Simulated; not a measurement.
# SnSb(012) (R-3m bulk, slab 10 Å thick): relaxation and tunnelling images

The task: relax SnSb(012) (R-3m bulk, slab 10 Å thick) and compute the vacuum tail of its states by energy, as an STM tip samples it.

Method: DFT PBE, scalar-relativistic, plane waves, PAW.

## 1. Starting point

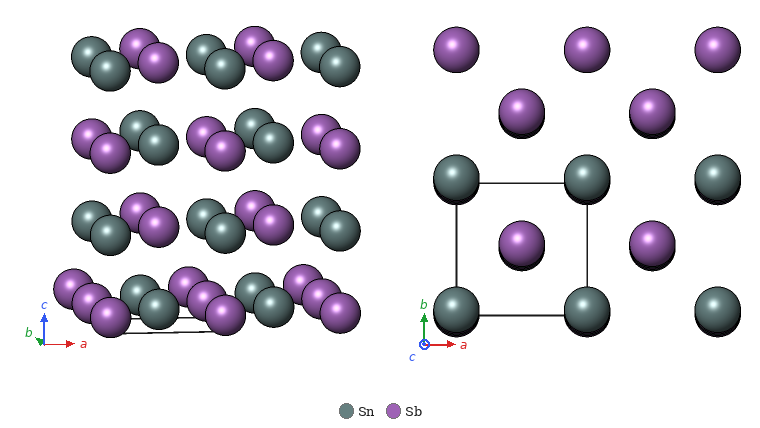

Start, viewed from the side (left, normal up) and from above (right); tin teal, antimony purple; 2×2 surface cells, with atoms on the cell's edges repeated; the outline under the slab is one cell, and the vacuum is left out.

Coordinates:

```xyz
8
Lattice="4.3068 0.0000 0.0000 0.0000 4.3537 0.0000 0.0000 0.0000 29.1849" Properties=species:S:1:pos:R:3 pbc="T T T"
Sn    2.1534    2.2235   10.0000
Sb    0.0000    0.0466   10.0000
Sn    0.0000    0.0932   13.0616
Sb    2.1534    2.2701   13.0616
Sn    2.1534    2.3167   16.1233
Sb    0.0000    0.1398   16.1233
Sn    0.0000    0.1864   19.1849
Sb    2.1534    2.3633   19.1849
```

Slab cut from the bulk at the bulk's listed lattice constants, lower half held.

## 2. Relaxing the atoms

Input file input.yaml:

```yaml
crystal:
  lattice:
    - [4.30682786, 0.0, 0.0]
    - [0.0, 4.35368739, 0.0]
    - [0.0, 0.0, 29.1849339099]
  atoms:
    - { symbol: Sn, position: [0.5, 0.51070526, 0.342642544] }
    - { symbol: Sb, position: [0.0, 0.01070526, 0.342642544] }
    - { symbol: Sn, position: [0.0, 0.02141052, 0.4475475178] }
    - { symbol: Sb, position: [0.5, 0.52141052, 0.4475475178] }
    - { symbol: Sn, position: [0.5, 0.53211578, 0.5524524822] }
    - { symbol: Sb, position: [0.0, 0.03211578, 0.5524524822] }
    - { symbol: Sn, position: [0.0, 0.04282103, 0.657357456] }
    - { symbol: Sb, position: [0.5, 0.54282103, 0.657357456] }
basis:
  ecutwfc: 420.0
  fft_grid_basis: typed
kpoints:
  mp_grid: { grid: [6, 6, 1] }
hamiltonian:
  xc: pbe
  pseudopotentials: { kind: paw }
scf:
  occupations: { method: gaussian, width: 0.05 }
output:
  forces: true
  eigenvalues: true
efield:
  axis: 3
  dipole_correction: true
  ramp_width: 0.04
relax:
  adjacent_minimum: "off"
  f_tol: 0.04
  max_steps: 40
  constraints: [{ sites: [0, 1, 2, 3] }]
```

Command:

```bash
$ dft run input.yaml --threads 1 --pin off --max-ram 2211MiB --backend cpu --events-out ev --progress --plain --runs-dir out
```

Output, shortened:

```text
Warning: RAYON_NUM_THREADS=1 ignored (pool sized by the plan → 1); use --threads N
[...]
Pseudopotentials: kind: paw
Pseudopotential: Sn, paw, valence charge 14, recommended cutoff 420 eV (normal), Sn.paw
Pseudopotential: Sb, paw, valence charge 15, recommended cutoff 420 eV (normal), Sb.paw
Functional definition: PBE
[...]
Crystal: 8 atoms, lattice volume = 547.235 Å³
Basis set: ecut = 420 eV, 10685 PW (Γ), exchange–correlation on 60×60×400 points (8 copies of the dense FFT grid, shifted against one another)
Bands: 70, of which v1, the nominal top of the filled ones, is band 58 counted from 1 (57 counted from 0)
Symmetry: 2 space group operations
k-points: 16 of 36 (time reversal used)
[...]
SCF iter   1: F=—  HF=-50033.961620 eV  |F-HF|=—  |Δ(HF+E_count)|=         —  Δρ=1.45e-3  dr2=1.19e-1  ethr=1.77e-3  p=-0.000 e·Å  D=-1.66e-11 V/Å  ΔV_dip=0.00 eV  dr2_dipole=1.00e-7  V_vac-E_F(+/−)=4.46/4.46 eV  ⟨swp⟩=9.9  Hψ=4867  notcnv=0  defer=12
[...]
relax step   1: F+E_penalty+E_count = -50033.94834639 eV  Δ(F+E_penalty+E_count) = +0.000e0 eV  max|allowed force component| = 4.211e-1 eV/Å  Δτ_max = 0.0000 Å  (6 SCF iters, dr2 threshold 4.00e-5 eV, accepted)
[...]
relax step   4: F+E_penalty+E_count = -50033.98659332 eV  Δ(F+E_penalty+E_count) = -1.044e-6 eV  max|allowed force component| = 3.422e-2 eV/Å  Δτ_max = 0.0000 Å  (3 SCF iters, accepted)
[...]
E sigma→0 (E₀):  -50034.016250 eV
Entropy (-TS):   -0.004239 eV (-0.530 meV/atom)
Fermi energy:    1.633325 eV
Dipole field:    D = -0.003485 V/Å  (p = -0.010538 e·Å, saw-weighted, corrected)
Work function:   Φ+ = 4.4370 eV   Φ− = 4.3353 eV
Levels:          The Fermi level and band energies are counted from a zero that moves with the ramp; work functions are not
[...]
--- Forces (eV/Å), atoms counted from 1 ---
  atom   1  Sn     0.00000000     0.01531906     0.35054532
  atom   2  Sb    -0.00000000     0.00547951     0.17623311
  atom   3  Sn    -0.00000000    -0.00787412    -0.17759668
  atom   4  Sb    -0.00000000    -0.01286738    -0.34777574
  atom   5  Sn     0.00000000    -0.00019155    -0.01513253
  atom   6  Sb    -0.00000000     0.00015786     0.00068371
  atom   7  Sn    -0.00000000     0.00004019     0.00113485
  atom   8  Sb     0.00000000    -0.00006332     0.01192252
[...]
--- Band table (eV; the first three rows and the last of 16) ---
[...]
--- Relaxed structure (12 steps of the walk, 11 accepted, 0 SCFs on fresh bases) ---
  F+E_penalty+E_count = -50034.01836942 eV   max|allowed force component| = 1.513e-2 eV/Å
  atoms:
    - { symbol: Sn, position: [0.5, 0.5107052600000002, 0.342642544] }
    - { symbol: Sb, position: [0.0, 0.010705260000000001, 0.342642544] }
    - { symbol: Sn, position: [0.0, 0.021410520000000002, 0.4475475178] }
    - { symbol: Sb, position: [0.5, 0.5214105200000001, 0.4475475178] }
    - { symbol: Sn, position: [0.5, 0.5206782376763482, 0.5719598912810234] }
    - { symbol: Sb, position: [-1.2150450148126372e-18, 0.02128942135448394, 0.5557628743254708] }
    - { symbol: Sn, position: [-2.514538074313005e-18, 0.02041585925452291, 0.6575635864085589] }
    - { symbol: Sb, position: [0.5, 0.5200693764387393, 0.674494648666031] }
```

Wall time 11 min (1 thread of Arm Neoverse V2, shared host); peak memory 0.86 GiB.

Step by step:

```csv
step,E - E(step 1) (eV/cell),largest force component (eV/Å)
1,0.0000,0.4211
2,-0.0306,0.2183
3,-0.0382,0.0342
4,-0.0382,0.0342
5,-0.0412,0.0645
6,-0.0321,0.3004
7,-0.0472,0.0460
8,-0.0520,0.0504
9,-0.0592,0.1188
10,-0.0681,0.0493
11,-0.0696,0.0419
12,-0.0700,0.0151
```

Step 1 is the start. Step 6 was tried and not accepted.

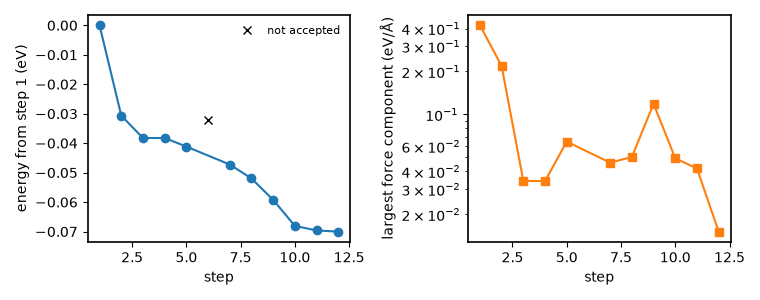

Energy and largest force along the relaxation.

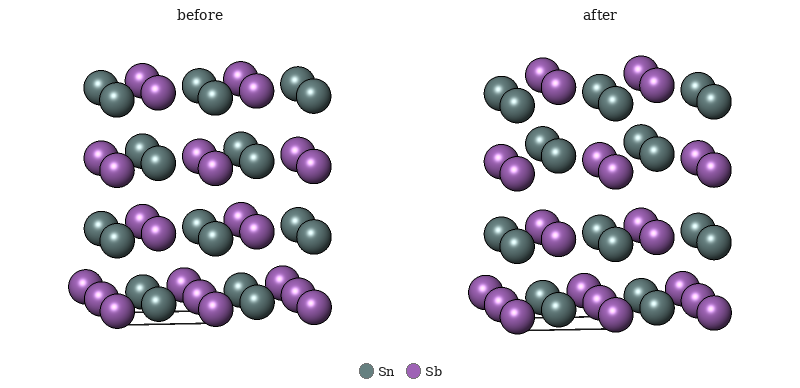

Before and after, at one scale.

The cell repeats along c, and a dipole correction in the vacuum removes the field between the copies.

Atoms 1, 2, 3, 4 (counted from 1; the input counts from 0) are held at their places.

Read from this run: work function 4.44 eV (top face), 4.34 eV (bottom face); dipole along +c -0.011 e·Å per cell.

## 3. Densities by energy window

The windows are in eV from the zero of bias; a denser mesh resolves them.

Input file input.yaml:

```yaml
crystal:
  lattice:
    - [4.30682786, 0.0, 0.0]
    - [0.0, 4.35368739, 0.0]
    - [0.0, 0.0, 29.1849339099]
  atoms:
    - { symbol: Sn, position: [0.5, 0.51070526, 0.342642544] }
    - { symbol: Sb, position: [0.0, 0.01070526, 0.342642544] }
    - { symbol: Sn, position: [0.0, 0.02141052, 0.4475475178] }
    - { symbol: Sb, position: [0.5, 0.52141052, 0.4475475178] }
    - { symbol: Sn, position: [0.5, 0.5206782377, 0.5719598913] }
    - { symbol: Sb, position: [0.0, 0.0212894214, 0.5557628743] }
    - { symbol: Sn, position: [0.0, 0.0204158593, 0.6575635864] }
    - { symbol: Sb, position: [0.5, 0.5200693764, 0.6744946487] }
basis:
  ecutwfc: 420.0
  fft_grid_basis: typed
kpoints:
  mp_grid: { grid: [14, 14, 1] }
hamiltonian:
  xc: pbe
  pseudopotentials: { kind: paw }
scf:
  occupations: { method: gaussian, width: 0.05 }
output:
  forces: true
  eigenvalues: true
  band_densities:
    - { e_range: [-2.0, -1.0] }
    - { e_range: [-1.0, -0.5] }
    - { e_range: [-0.5, -0.25] }
    - { e_range: [-0.25, 0.0] }
    - { e_range: [0.0, 0.25] }
    - { e_range: [0.25, 0.5] }
    - { e_range: [0.5, 1.0] }
    - { e_range: [1.0, 1.5] }
  band_residual_tolerance: 1.0e-05
  write_potential: true
  elf: true
  write_density: true
  volumetric_format: npy
efield:
  axis: 3
  dipole_correction: true
  ramp_width: 0.04
checkpoint:
  read: start.run
  write: ck
  compress: false
  write_wavefunctions: false
  write_every: 100000
```

Command:

```bash
$ dft run input.yaml --threads 1 --pin off --max-ram 2211MiB --backend cpu --events-out ev --progress --plain --runs-dir out
```

Output:

```text
Warning: RAYON_NUM_THREADS=1 ignored (pool sized by the plan → 1); use --threads N
Engine: dft, aarch64-unknown-linux-gnu
Pseudopotentials: kind: paw
Pseudopotential: Sn, paw, valence charge 14, recommended cutoff 420 eV (normal), Sn.paw
Pseudopotential: Sb, paw, valence charge 15, recommended cutoff 420 eV (normal), Sb.paw
Functional definition: PBE
  parameter kappa = 0.804
  parameter beta = 0.06672455060314922
  exchange = pbe_x(kappa = kappa, mu = beta*pi^2/3)
  correlation = pbe_c(beta = beta)
Crystal: 8 atoms, lattice volume = 547.235 Å³
Basis set: ecut = 420 eV, 10685 PW (Γ), exchange–correlation on 60×60×400 points (8 copies of the dense FFT grid, shifted against one another)
Bands: 70, of which v1, the nominal top of the filled ones, is band 58 counted from 1 (57 counted from 0)
Symmetry: 2 space group operations
Space group: Pm (ITA 6), of the structure as read, at distance tolerance 8.2e-5 Å
k-points: 64 of 196 (time reversal used)
Non-local potential: Sn, projectors of the file, l = 0: 2, l = 1: 2, l = 2: 2, l = 3: 2
Non-local potential: Sb, projectors of the file, l = 0: 2, l = 1: 2, l = 2: 2, l = 3: 2
PAW form: soft (Blöchl's): semilocal exchange-correlation on the pseudo side does not see the compensation charge
PAW one-centre angular grid: Sn, 590 points (default); XC on 64 Gauss nodes
PAW one-centre angular grid: Sb, 590 points (default); XC on 64 Gauss nodes
Initial density: read from a saved state, or passed on in memory by an earlier SCF of this step, an earlier step, the calling program or the single point that the run made first
Stability of the state it starts from, as read at its close in the unpolarized treatment: not read negative (Ritz values of 1 − χ₀K, real part plus size of imaginary part, from 1.0 to 1.3, by its mixing steps under the symmetry group of the SCF that read it)
Initial wavefunctions: pseudopotential atomic-orbital guess
Functional: x = pbe(κ = 0.804, μ = 0.2195149727645171), c = pbe(β = 0.06672455060314922)
iter 1 solved again at ethr=2.51e-5 eV; its pass at ethr=3.10e-3 eV (dr2=2.92e-2 eV) is discarded
SCF iter   1: F=—  HF=-50034.136472 eV  |F-HF|=—  |Δ(HF+E_count)|=         —  Δρ=1.01e-3  dr2=2.15e-2  ethr=2.51e-5  p=-0.011 e·Å  D=-3.49e-3 V/Å  ΔV_dip=0.10 eV  dr2_dipole=3.85e-4  V_vac-E_F(+/−)=4.34/4.24 eV  ⟨swp⟩=4.1  Hψ=28635  notcnv=0  defer=6
efield: sawtooth ramp at fractional position 0.9800 (handed on by an earlier solve), width 0.0400; the density the first Hamiltonian is built on has a dipole p = -0.011 e·Å; the dipole correction subtracts the counter field D = -3.49e-3 V/Å, which shifts the + side's vacuum level by +0.10 eV against the − side's; the planar-averaged density in the ramp window peaks in size at 1.4e-8 e/Å³
preconditioner: auto → LDOS  [metal: Δε(μ)=0.024 eV  Ē_g=7.378 eV  σ=0.050 eV  W_gap=0.27  n_scr=98 (ndim 8)  ℏωp=9.5 eV  f_vac=0.537  D(μ)=2.97/eV (n_scr^D=8)  β→1.0]
SCF iter   2: F=—  HF=-50034.132297 eV  |F-HF|=—  |Δ(HF+E_count)|=   4.18e-3  Δρ=3.63e-4  dr2=3.29e-3  ethr=1.85e-5  p=-0.011 e·Å  D=-3.57e-3 V/Å  ΔV_dip=0.10 eV  dr2_dipole=1.09e-3  V_vac-E_F(+/−)=4.39/4.29 eV  ⟨swp⟩=2.2  Hψ=6197  notcnv=0  defer=11
SCF iter   3: F=—  HF=-50034.132114 eV  |F-HF|=—  |Δ(HF+E_count)|=   1.83e-4  Δρ=1.63e-4  dr2=3.66e-4  ethr=2.84e-6  p=-0.009 e·Å  D=-2.92e-3 V/Å  ΔV_dip=0.09 eV  dr2_dipole=1.35e-6  V_vac-E_F(+/−)=4.37/4.28 eV  ⟨swp⟩=2.1  Hψ=7616  notcnv=0  defer=14
SCF iter   4: F=—  HF=-50034.132053 eV  |F-HF|=—  |Δ(HF+E_count)|=   6.06e-5  Δρ=6.70e-5  dr2=7.71e-5  ethr=3.15e-7  p=-0.009 e·Å  D=-3.04e-3 V/Å  ΔV_dip=0.09 eV  dr2_dipole=4.99e-6  V_vac-E_F(+/−)=4.37/4.28 eV  ⟨swp⟩=2.2  Hψ=8394  notcnv=0  defer=15
SCF iter   5: F=—  HF=-50034.131930 eV  |F-HF|=—  |Δ(HF+E_count)|=   1.23e-4  Δρ=2.18e-5  dr2=6.76e-6  ethr=6.65e-8  p=-0.009 e·Å  D=-2.99e-3 V/Å  ΔV_dip=0.09 eV  dr2_dipole=1.64e-6  V_vac-E_F(+/−)=4.37/4.28 eV  ⟨swp⟩=2.0  Hψ=6883  notcnv=0  defer=15
SCF iter   6: F=—  HF=-50034.131930 eV  |F-HF|=—  |Δ(HF+E_count)|=   3.69e-8  Δρ=4.85e-6  dr2=2.78e-7  ethr=5.82e-9  p=-0.009 e·Å  D=-2.96e-3 V/Å  ΔV_dip=0.09 eV  dr2_dipole=4.93e-8  V_vac-E_F(+/−)=4.37/4.28 eV  ⟨swp⟩=2.0  Hψ=7548  notcnv=0  defer=15
SCF iter   7: F=-50034.131930 eV  HF=-50034.131930 eV  |F-HF|=1.30e-8  |Δ(HF+E_count)|=   2.35e-7  Δρ=1.30e-6  dr2=3.31e-8  ethr=8.62e-11  p=-0.009 e·Å  D=-2.95e-3 V/Å  ΔV_dip=0.09 eV  dr2_dipole=9.84e-9  V_vac-E_F(+/−)=4.37/4.28 eV  ⟨swp⟩=24.6  Hψ=40128  notcnv=0
SCF 1 converged in 7 iterations: F = -50034.131930 eV  dr2 = 3.31e-8
NSCF: frozen V_eff on 1 k-points
efield: sawtooth ramp at fractional position 0.9800 (kept from the solve that this one continues, or follows in the run), width 0.0400; the density the first Hamiltonian is built on has a dipole p = -0.009 e·Å; the dipole correction subtracts the counter field D = -2.95e-3 V/Å, which shifts the + side's vacuum level by +0.09 eV against the − side's; the planar-averaged density in the ramp window peaks in size at 1.8e-8 e/Å³
WARN: The output density's exchange-correlation potential varies sharply where the density is thin. Do not read a vacuum level from v_tot or v_xc, or from such a field of the output density. On a cell that repeats whose density bears no net charge and no dipole along the vacuum's axis use v_es (v_loc + v_h of the components); under efield.dipole_correction with no amplitude use v_es + v_field, which holds any external_charges[].barrier, or the levels of the report's work_function block, which leave it out; under a non-zero efield.amplitude the vacuum is tilted and has no level; on a cell that repeats and bears such a dipole with no correction it is tilted too, and efield.dipole_correction with no amplitude gives each side of its ramp a level where efield: is served; in a cell that repeats whose density bears a net charge (total_charge, or a fill off its count) it is curved and has none; of a slab under crystal.periodic whose density bears no net charge use v_es, which has a level on each side, short of where the two are joined; of another it falls or rises all the way out and has none; of a slab beside external_charges read slab_vacuum_level instead, which it has where they leave it neutral. The grid or the basis barely resolves most such structure, and the values can differ between equally converged runs; as a rule a tighter scf.convergence.dr2_threshold does not remove it. Where the density itself ripples (under the LDA too) a higher basis.ecutwfc lessens it. The files hold the spikes' plane waves up to the density's cutoff. Files: v_tot_of_output_density and the like, and their columns of v_z.tsv (output.write_potential); v_xc_of_output_density and the like, and their columns of v_comp_z.tsv (output.write_potential_components). Measured: with its Gaussian average of σ = 0.25 Å subtracted twice, the exchange-correlation potential is over 0.1 eV at 5 of the grid points where the equally averaged density (valence and model cores) is under 1e-3 e/Å³, and 0.107 eV at the most among them, at an averaged density of 2.8e-9 e/Å³. The input density's (outcome.potential() and, of a run that writes arrays, v_tot and v_xc) is over 0.1 eV, so measured, at 1 points of its own thin density, 0.107 eV at the most. See output.write_potential in the manual, Limitations
SCF converged after 7 iterations
Free energy (F): -50034.131930 eV
Harris-Foulkes:  -50034.131930 eV  (|F-HF|=1.30e-8)
Internal energy: -50034.128542 eV  (E = F + TS)
E sigma→0 (E₀):  -50034.130236 eV
Entropy (-TS):   -0.003389 eV (-0.424 meV/atom)
Fermi energy:    1.717097 eV
Dipole field:    D = -0.002874 V/Å  (p = -0.008692 e·Å, saw-weighted, corrected)
Work function:   Φ+ = 4.3680 eV   Φ− = 4.2841 eV
Levels:          The Fermi level and band energies are counted from a zero that moves with the ramp; work functions are not
--- Per-component energies (eV) ---
  E_band       = -1968.374021
  E_kinetic    = 1569.253182
  E_local      = -114679.342168  (includes V_loc(G=0)·N_el)
  E_nonlocal   = 1319.433394
  E_hartree    = 56992.682314
  E_xc         = -2081.340994
  E_vxc        = -765.341764  (∫ρ·V_xc dr)
  E_paw        = -34845.908821  (= ΣΔE_a)
  E_vpaw       = -3397.818832  (= ΣTr[D̂ρ^β])
  E_aug_tail   = -0.000008  (compensation charges beyond the density's cutoff)
  E_efield     = 0.000012  (sawtooth field / dipole correction)
  E_vefield    = 0.048902  (∫n·V_field dr)
  E_ewald      = 41691.094547
  E_smearing   = -0.003389  (= −TS)
  E_closure    = -0.000000  (closes the sum)
  Σ components = -50034.131930   (vs F -50034.131930, Δ=0.00e0)
--- Forces (eV/Å), atoms counted from 1 ---
  atom   1  Sn     0.00000000     0.00797861     0.40769443
  atom   2  Sb     0.00000000     0.01880781     0.05401872
  atom   3  Sn    -0.00000000    -0.00231531    -0.29675537
  atom   4  Sb    -0.00000000    -0.02365013    -0.30523734
  atom   5  Sn     0.00000000     0.00237156     0.02670530
  atom   6  Sb    -0.00000000    -0.00396065     0.06073916
  atom   7  Sn    -0.00000000    -0.00067325     0.03341451
  atom   8  Sb     0.00000000     0.00144070     0.01939631
  max |Σ_I F_I| component: 2.43e-5 eV/Å
--- Band table (eV; the first three rows and the last of 64) ---
  k-point 0: bands = ["-27.0145", "-27.0089", "-27.0087", "-26.9997", "-26.9903", "-26.9846", "-26.9828", "-26.9734", "-26.9716", "-26.9702", "-26.9662", "-26.9572", "-26.9273", "-26.9217", "-26.9118", "-26.9112", "-26.9105", "-26.8794", "-26.8793", "-26.8765", "-19.7061", "-19.6941", "-19.6791", "-19.6743", "-19.6732", "-19.6730", "-19.6711", "-19.6706", "-19.6691", "-19.6678", "-19.6661", "-19.6640", "-19.6638", "-19.6552", "-19.6551", "-19.6546", "-19.6510", "-19.6502", "-19.6346", "-19.6341", "-9.5760", "-9.2564", "-8.2585", "-7.7265", "-3.5411", "-3.2083", "-2.8719", "-1.9903", "-1.3095", "-0.8262", "-0.6939", "-0.5256", "-0.4014", "-0.3932", "0.2929", "0.4255", "0.7360", "0.8659", "1.1297", "2.1077", "3.5903", "4.3073", "4.6261", "4.9618", "5.5126", "5.9395", "5.9407", "6.2462", "6.5353", "6.5407"]
[... 3 lines left out ...]
--- Band densities, each state counted as filled ---
  window                                       electrons  max residual (eV)  cut levels
  e_range: [-2, -1]                             5.591837             3.4e-9           0
  e_range: [-1, -0.5]                           2.734694             3.3e-9           0
  e_range: [-0.5, -0.25]                        1.408163             3.5e-9           0
  e_range: [-0.25, 0]                           0.989796             5.0e-9           0
  e_range: [0, 0.25]                            1.061224             4.8e-6           0
  e_range: [0.25, 0.5]                          0.908163             3.1e-6           0
  e_range: [0.5, 1]                             1.561224             3.2e-6           0
  e_range: [1, 1.5]                             1.683673             3.4e-6           0
```

Wall time 7.1 min (1 thread of Arm Neoverse V2, shared host); peak memory 1.7 GiB.

This gives work function 4.37 eV (top face), 4.28 eV (bottom face); dipole along +c -0.009 e·Å per cell.

band_densities.tsv:

```
# window	n_electrons	max_residual_ev	n_cut_levels
# fermi_ev = 1.717097
# range_zeros_ev = 1.717097
# range_zeros_ev: from where a range's energies are measured, in spin up and in spin down where the run solves two channels
e_range_-2_-1	5.591837	3.401e-9	0
e_range_-1_-0.5	2.734694	3.267e-9	0
e_range_-0.5_-0.25	1.408163	3.504e-9	0
e_range_-0.25_0	0.989796	5.033e-9	0
e_range_0_0.25	1.061224	4.773e-6	0
e_range_0.25_0.5	0.908163	3.061e-6	0
e_range_0.5_1	1.561224	3.151e-6	0
e_range_1_1.5	1.683673	3.402e-6	0
```

[end of part 1 of 2]
